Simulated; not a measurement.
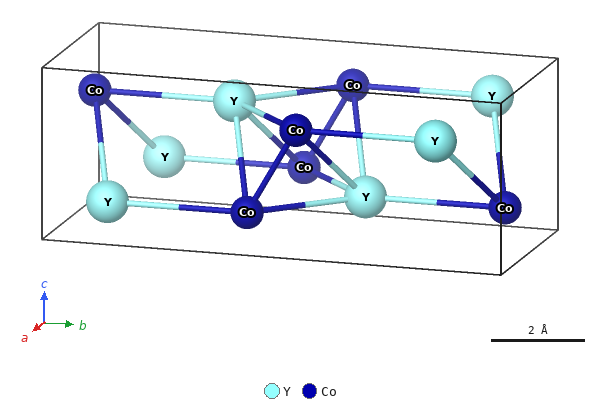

The structure as given in the input (ball-and-stick view of the cell 2 times as large as that of the calculation, set on its symmetry axes, seen slightly off an axis). An atom can appear more than once, as a periodic image. Near neighbours in the periodic cell (some may lie outside the picture): Y has 7 Co at 2.91 to 3.17 Å; Co has 2 Co at 2.22 Å and 7 Y at 2.91 to 3.17 Å.

**Run report: YCo, single-point calculation**

YCo (Cmcm, 4 atoms in the cell), computed with DFT, PBEsol, all-electron LAPW, scalar-relativistic, no spin polarisation.

The structure derives from a Materials Project entry. It belongs to a series of runs on one base structure; here: no spin polarisation, LAPW. Figures and captions count atoms from 1; the log counts them from 0 in places.

### The input
```yaml
crystal:
  lattice:
    - [2.067491779, -5.2151665575, 0.0]
    - [2.067491779, 5.2151665575, 0.0]
    - [0.0, 0.0, 3.84650815]
  atoms:
    - { symbol: "Y", position: [0.14277756, 0.85722244, 0.75] }
    - { symbol: "Y", position: [0.85722244, 0.14277756, 0.25] }
    - { symbol: Co, position: [0.44679314, 0.55320686, 0.75] }
    - { symbol: Co, position: [0.55320686, 0.44679314, 0.25] }
kpoints:
  mp_grid: { grid: [9, 9, 9] }
scf:
  occupations: { method: fermi_dirac, width: 0.03 }
  lower_state_search: "off"
hamiltonian:
  xc: pbesol
  pseudopotentials: { kind: all_electron, lapw: { basis_error: 0.001 } }
output:
  forces: true
  stress: true
  eigenvalues: false
  populations: true
  dos: { projected: true, de: 0.1, e_range: [-8, 5] }
```

Run on 2 threads of Arm Neoverse V2, 24 GiB of memory available, shared host.

Launch command:
```bash
dft run input.yaml --threads 2 --pin off --max-ram 6144MiB --backend cpu --events-out ev --progress --plain --runs-dir out
```

### The program's output
```
settings of this run that can trade accuracy for cost: output.eigenvalues: false. Do not mix this run's numbers with those of runs without the same settings; the input reference describes each key
Y: projections on atomic orbitals take those of the free atom 1s2 2s2 2p6 3s2 3p6 3d10 4s2 4p6 4d1 5s2, of charge +0.00 (hamiltonian.pseudopotentials.projection_atoms)
Co: projections on atomic orbitals take those of the free atom 1s2 2s2 2p6 3s2 3p6 3d7 4s2, of charge +0.00 (hamiltonian.pseudopotentials.projection_atoms)
LAPW: plane waves up to 10.262 Å⁻¹, error target 1.0e-3 eV per atom; small_component_spin mean_spin; Co in spheres of 1.110 Å, 17 of its electrons in bands, Dirac shells []; Y in spheres of 1.110 Å, 29 of its electrons in bands, Dirac shells [] (how accurate: hamiltonian.pseudopotentials.lapw.basis_error, Limitations)
Engine: dft, aarch64-unknown-linux-gnu
Pseudopotentials: kind: all_electron
Pseudopotential: Y, LAPW, valence charge 29, lapw/all_electron/scalar/gaussian/Y, Koelling and Harmon's equation, gaussian nucleus
Pseudopotential: Co, LAPW, valence charge 17, lapw/all_electron/scalar/gaussian/Co, Koelling and Harmon's equation, gaussian nucleus
Functional definition: PBEsol
  exchange = pbesol_x
  correlation = pbesol_c
Crystal: 4 atoms, lattice volume = 82.949 Å³
Basis set: ecut = 401.20326382956375 eV, 1523 PW (Γ), FFT grids on a1+a2, a2, a3, exchange–correlation at level 2
Bands: 56, of which v1, the nominal top of the filled ones, is band 46 counted from 1 (45 counted from 0)
Symmetry: 8 space group operations
Space group: Cmcm (ITA 63), of the structure as read, at distance tolerance 4.4e-5 Å
k-points: 125 of 729
Non-local potential: Y, projectors of the file, none
Non-local potential: Co, projectors of the file, none
Initial density: superposition of atomic densities (chi_scale 0.1, normalization cell, long waves kept (reshape's long-wave potential 0.01 eV rms))
Initial wavefunctions: plane waves of lowest kinetic energy (no species holds an atomic orbital)
Functional: x = pbesol(κ = 0.804, μ = 0.12345679012345678), c = pbesol(β = 0.046)
iter 1 solved again at ethr=3.62e-2 eV; its pass at ethr=1.00e-1 eV (dr2=3.33e1 eV) is discarded
SCF iter   1: F=—  HF=-259906.294269 eV  |F-HF|=—  |Δ(HF+E_count)|=         —  Δρ=1.11e-1  dr2=3.33e1  ethr=3.62e-2  ⟨swp⟩=2.0  Hψ=42552  notcnv=0
preconditioner: auto → Kerker (q_TF=auto, 2.776 Å⁻¹)  [metal: Δε(μ)=0.013 eV  Ē_g=11.905 eV  σ=0.030 eV  W_gap=0.11  n_scr=26 (ndim 8)  ℏωp=24.5 eV  f_vac=0.000  D(μ)=1.60/eV (n_scr^D=8)]
SCF iter   2: F=—  HF=-259943.028805 eV  |F-HF|=—  |Δ(HF+E_count)|=    3.67e1  Δρ=3.14e-1  dr2=1.93e2  ethr=3.62e-2  ⟨swp⟩=3.0  Hψ=19961  notcnv=0  recentre
SCF iter   3: F=—  HF=-259902.311213 eV  |F-HF|=—  |Δ(HF+E_count)|=    4.07e1  Δρ=5.14e-2  dr2=8.65e0  ethr=3.62e-2  ⟨swp⟩=3.0  Hψ=19268  notcnv=0
SCF iter   4: F=—  HF=-259901.405137 eV  |F-HF|=—  |Δ(HF+E_count)|=   9.06e-1  Δρ=3.10e-2  dr2=3.27e0  ethr=9.40e-3  ⟨swp⟩=2.0  Hψ=20448  notcnv=0
iter 5 solved again at ethr=9.59e-5 eV; its pass at ethr=3.55e-3 eV (dr2=8.83e-2 eV) is discarded
SCF iter   5: F=—  HF=-259901.032447 eV  |F-HF|=—  |Δ(HF+E_count)|=         —  Δρ=1.14e-2  dr2=8.82e-2  ethr=9.59e-5  ⟨swp⟩=2.0  Hψ=34418  notcnv=0
the basis was enlarged: its passes take 554.0 KiB over the memory plan, 2 of 2 planned eigensolver slots
SCF iter   6: F=—  HF=-259901.121824 eV  |F-HF|=—  |Δ(HF+E_count)|=   8.94e-2  Δρ=2.31e-2  dr2=1.31e0  ethr=9.59e-5  ⟨swp⟩=3.0  Hψ=22280  notcnv=0  recentre
SCF iter   7: F=—  HF=-259900.978441 eV  |F-HF|=—  |Δ(HF+E_count)|=   1.43e-1  Δρ=4.66e-3  dr2=7.04e-2  ethr=9.59e-5  ⟨swp⟩=2.8  Hψ=21005  notcnv=0
SCF iter   8: F=—  HF=-259900.967879 eV  |F-HF|=—  |Δ(HF+E_count)|=   1.06e-2  Δρ=2.40e-3  dr2=2.08e-2  ethr=7.65e-5  ⟨swp⟩=2.0  Hψ=19708  notcnv=0
SCF iter   9: F=—  HF=-259900.965594 eV  |F-HF|=—  |Δ(HF+E_count)|=   2.29e-3  Δρ=1.22e-3  dr2=4.37e-3  ethr=2.26e-5  ⟨swp⟩=2.0  Hψ=19942  notcnv=0
SCF iter  10: F=—  HF=-259900.965427 eV  |F-HF|=—  |Δ(HF+E_count)|=   1.67e-4  Δρ=1.07e-3  dr2=2.65e-3  ethr=4.75e-6  ⟨swp⟩=2.0  Hψ=19848  notcnv=0
SCF iter  11: F=—  HF=-259900.965198 eV  |F-HF|=—  |Δ(HF+E_count)|=   2.30e-4  Δρ=3.96e-4  dr2=3.54e-4  ethr=2.88e-6  ⟨swp⟩=2.0  Hψ=19812  notcnv=0
SCF iter  12: F=—  HF=-259900.965164 eV  |F-HF|=—  |Δ(HF+E_count)|=   3.37e-5  Δρ=1.10e-4  dr2=2.61e-5  ethr=3.85e-7  ⟨swp⟩=2.0  Hψ=19813  notcnv=0
SCF iter  13: F=—  HF=-259900.965161 eV  |F-HF|=—  |Δ(HF+E_count)|=   2.80e-6  Δρ=1.67e-5  dr2=6.12e-7  ethr=2.83e-8  ⟨swp⟩=2.0  Hψ=19813  notcnv=0
SCF iter  14: F=-259900.965161 eV  HF=-259900.965161 eV  |F-HF|=4.21e-8  |Δ(HF+E_count)|=   7.65e-8  Δρ=3.29e-6  dr2=1.93e-8  ethr=6.66e-10  ⟨swp⟩=2.0  Hψ=19813  notcnv=0
SCF 1 converged in 14 iterations: F = -259900.965161 eV  dr2 = 1.93e-8
```

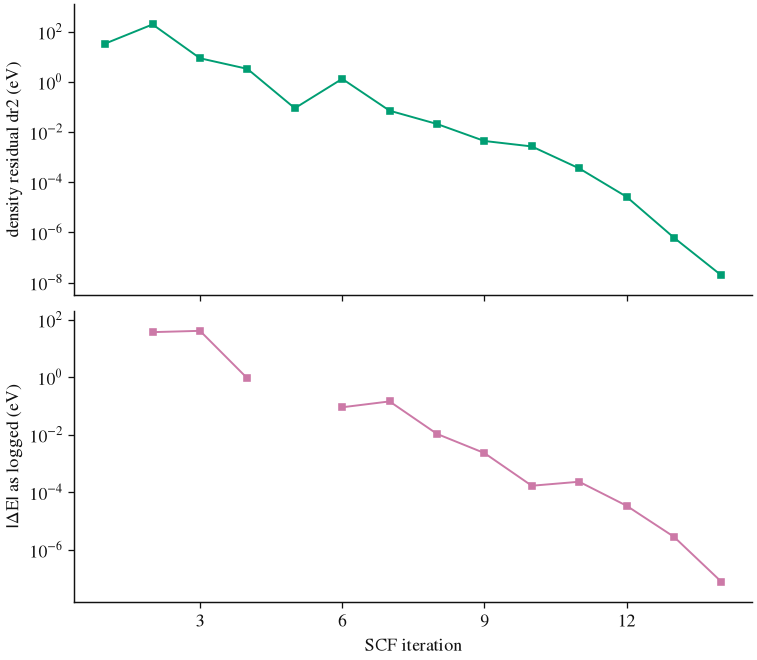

Convergence of the self-consistent field: density residual dr2 and size of the energy change against the SCF iteration. The residual falls unevenly and jumps up by a factor of two or more 2 times on the way down.

```
SCF converged after 14 iterations
Free energy (F): -259900.965161 eV
Harris-Foulkes:  -259900.965161 eV  (|F-HF|=4.21e-8)
Internal energy: -259900.953868 eV  (E = F + TS)
E sigma→0 (E₀):  -259900.959514 eV
Entropy (-TS):   -0.011293 eV (-2.823 meV/atom)
Fermi energy:    13.287060 eV
--- Per-component energies (eV) ---
  E_band       = -8043.114050
  E_kinetic    = 266752.827460
  E_xc         = -9041.350098
  E_electrostatic = -517612.431230  (all electrons and nuclei)
  E_smearing   = -0.011293  (= −TS)
  E_closure    = 0.000000  (closes the sum)
  E_atoms      = -259872.439679  (free atoms, spherical and without spin; not in F)
  Σ components = -259900.965161   (vs F -259900.965161, Δ=0.00e0)
  Basis errors (estimates in eV, not in F): energy 2.8e-4 per atom: plane waves 2.6e-4 (1.5e-4 summed), levels above the bands 2.5e-73, relativity 3.7e-8, radial functions 2.0e-5, core shells 3.3e-8; eigenvalues (radial functions only) 7.6e-7; not estimated: angular momenta, meshes, grids; target (lapw.basis_error) 1.0e-3; muffin-tin radii Co 1.110 Å, Y 1.110 Å
--- Forces (eV/Å), atoms counted from 1 ---
  atom   1  Y      0.00000000     0.09445849     0.00000000
  atom   2  Y     -0.00000000    -0.09445849     0.00000000
  atom   3  Co     0.00000000    -0.05026827     0.00000000
  atom   4  Co    -0.00000000     0.05026827     0.00000000
  max |Σ_I F_I| component: 0.00e0 eV/Å
--- Stress (GPa, compression-positive) ---
       -6.087914       0.000000       0.000000
        0.000000      -5.481269      -0.000000
        0.000000      -0.000000      -4.347444
  P = ⅓ Tr σ = -5.3055 GPa (-53.055 kbar)
--- Band table (eV; the first three rows and the last of 125) ---
  k-point 0: bands = ["-349.1563", "-349.1563", "-267.1072", "-267.1072", "-267.1060", "-267.1060", "-267.0976", "-267.0976", "-131.9824", "-131.9824", "-131.9799", "-131.9799", "-131.9736", "-131.9736", "-131.9729", "-131.9729", "-131.9717", "-131.9717", "-80.9256", "-80.8493", "-44.6791", "-44.3314", "-44.2914", "-44.2436", "-44.2396", "-44.1845", "-28.9265", "-28.8579", "-9.1810", "-8.9758", "-8.9372", "-8.8218", "-8.7787", "-8.7551", "7.2754", "10.6043", "10.7834", "10.9141", "11.0075", "11.2981", "11.8820", "12.1876", "12.3829", "12.6523", "12.6560", "12.9566", "14.5422", "14.6908", "14.6944", "15.0065", "15.2964", "15.6354", "16.8912", "17.3063", "17.7449", "18.1229"]
  k-point 1: bands = ["-349.1563", "-349.1563", "-267.1072", "-267.1072", "-267.1060", "-267.1060", "-267.0976", "-267.0976", "-131.9824", "-131.9824", "-131.9799", "-131.9799", "-131.9736", "-131.9736", "-131.9729", "-131.9729", "-131.9717", "-131.9717", "-80.9233", "-80.8516", "-44.6720", "-44.3620", "-44.2697", "-44.2419", "-44.2378", "-44.1863", "-28.9233", "-28.8589", "-9.1666", "-8.9900", "-8.9322", "-8.8237", "-8.8053", "-8.7659", "7.4378", "10.4896", "10.8526", "10.9374", "11.0156", "11.5559", "11.7967", "11.8975", "12.3716", "12.7046", "12.8651", "13.0531", "14.3454", "14.4099", "14.6740", "15.0571", "15.2470", "15.6477", "17.2188", "17.3514", "17.3895", "18.0538"]
  k-point 2: bands = ["-349.1563", "-349.1563", "-267.1072", "-267.1072", "-267.1060", "-267.1060", "-267.0976", "-267.0976", "-131.9824", "-131.9824", "-131.9799", "-131.9799", "-131.9736", "-131.9736", "-131.9729", "-131.9729", "-131.9717", "-131.9717", "-80.9167", "-80.8582", "-44.6512", "-44.4125", "-44.2450", "-44.2367", "-44.2330", "-44.1914", "-28.9146", "-28.8620", "-9.1257", "-9.0235", "-8.9182", "-8.8738", "-8.8296", "-8.7979", "7.9074", "10.3338", "11.0137", "11.0206", "11.0464", "11.4519", "11.6248", "11.9580", "12.3417", "12.9039", "13.1049", "13.1595", "13.9952", "13.9981", "14.6075", "14.8544", "15.1015", "15.6569", "17.1145", "17.5248", "17.8403", "17.9963"]
  k-point 124: bands = ["-349.1563", "-349.1563", "-267.1072", "-267.1072", "-267.1060", "-267.1060", "-267.0976", "-267.0976", "-131.9824", "-131.9824", "-131.9799", "-131.9799", "-131.9736", "-131.9736", "-131.9729", "-131.9729", "-131.9717", "-131.9717", "-80.8941", "-80.8809", "-44.5743", "-44.5230", "-44.2225", "-44.2224", "-44.2192", "-44.2089", "-28.8845", "-28.8812", "-9.2029", "-9.1899", "-8.8823", "-8.8502", "-8.8044", "-8.7911", "10.0154", "10.4627", "10.6595", "10.7977", "11.1637", "11.1964", "11.5309", "11.8751", "11.9653", "12.3396", "12.3642", "12.6468", "14.0435", "14.2271", "15.1142", "15.3854", "15.7627", "15.9939", "16.5972", "17.1804", "17.4752", "17.6963"]
--- Löwdin populations: 4 sites ---
  site symbol       q [e]
     0      Y     38.9524
     1      Y     38.9524
     2     Co     26.8171
     3     Co     26.8171
  spilling = 0.003492 (of n_electrons = 132.000000)
settings of this run that can trade accuracy for cost: output.eigenvalues: false. Do not mix this run's numbers with those of runs without the same settings; the input reference describes each key
```

### File populations.tsv
```
# site	symbol	l	j	q
# orbitals = lowdin
# n_electrons = 132.000000
# spilling = 0.003492
# projection_atom_Y: 1s2 2s2 2p6 3s2 3p6 3d10 4s2 4p6 4d1 5s2
# projection_atom_Co: 1s2 2s2 2p6 3s2 3p6 3d7 4s2
0	Y	0_1S	-	1.999998
0	Y	0_2S	-	1.999902
0	Y	0_3S	-	1.998147
0	Y	0_4S	-	1.962872
0	Y	0_5S	-	0.847998
0	Y	1_2P	-	5.999999
0	Y	1_3P	-	5.999921
0	Y	1_4P	-	5.979203
0	Y	2_3D	-	9.999981
0	Y	2_4D	-	2.164424
1	Y	0_1S	-	1.999998
1	Y	0_2S	-	1.999902
1	Y	0_3S	-	1.998147
1	Y	0_4S	-	1.962872
1	Y	0_5S	-	0.847998
1	Y	1_2P	-	5.999999
1	Y	1_3P	-	5.999921
1	Y	1_4P	-	5.979203
1	Y	2_3D	-	9.999981
1	Y	2_4D	-	2.164424
2	Co	0_1S	-	1.999978
2	Co	0_2S	-	1.998856
2	Co	0_3S	-	1.973989
2	Co	0_4S	-	0.883292
2	Co	1_2P	-	5.999985
2	Co	1_3P	-	5.994125
2	Co	2_3D	-	7.966891
3	Co	0_1S	-	1.999978
3	Co	0_2S	-	1.998856
3	Co	0_3S	-	1.973989
3	Co	0_4S	-	0.883292
3	Co	1_2P	-	5.999985
3	Co	1_3P	-	5.994125
3	Co	2_3D	-	7.966891
```

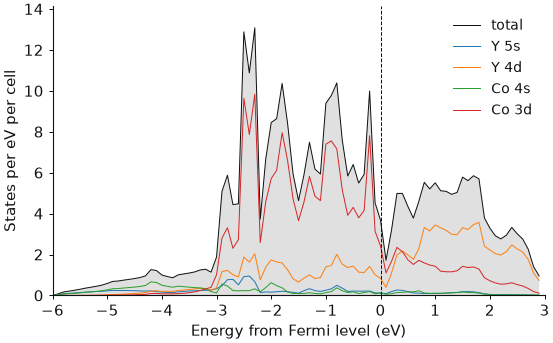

Density of states (projected on atomic shells), with energies from the Fermi level. There are states at the Fermi level: a metal at this level of theory.

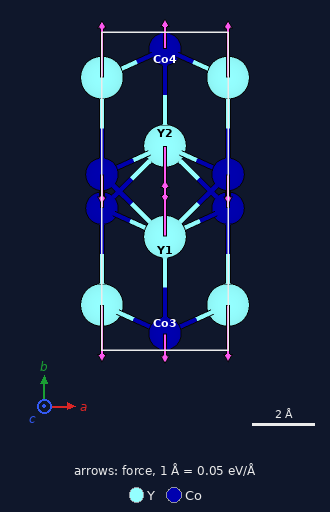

Forces on the atoms as pink arrows (ball-and-stick view of the cell 2 times as large as that of the calculation, set on its symmetry axes, along the c axis; atoms are numbered from 1 in the order of the input). The largest act on Y1, Y2 (0.09 eV/Å); Co3, Co4 (0.05 eV/Å). The geometry is not a stationary point of this energy.

### Results in brief

| quantity | value |
| --- | --- |
| outcome | converged |
| space group (tolerance 0.01 Å) | Cmcm (63) |
| electrons in bands (core shells apart) | 92 |
| free energy | −259900.9652 eV |
| Fermi energy | 13.287 eV |
| pressure | −5.31 GPa |
| electronic character | metal |
| largest force (length of the vector) | 0.094 eV/Å |
| wall time | 2.6 min (CPU time 5.2 min) |
| peak memory | 1.5 GiB |

### Notes

The run has no spin polarisation, so a magnetic state may lie lower. The cell is under a tension of 5.3 GPa at this level, so it is not at its equilibrium volume.
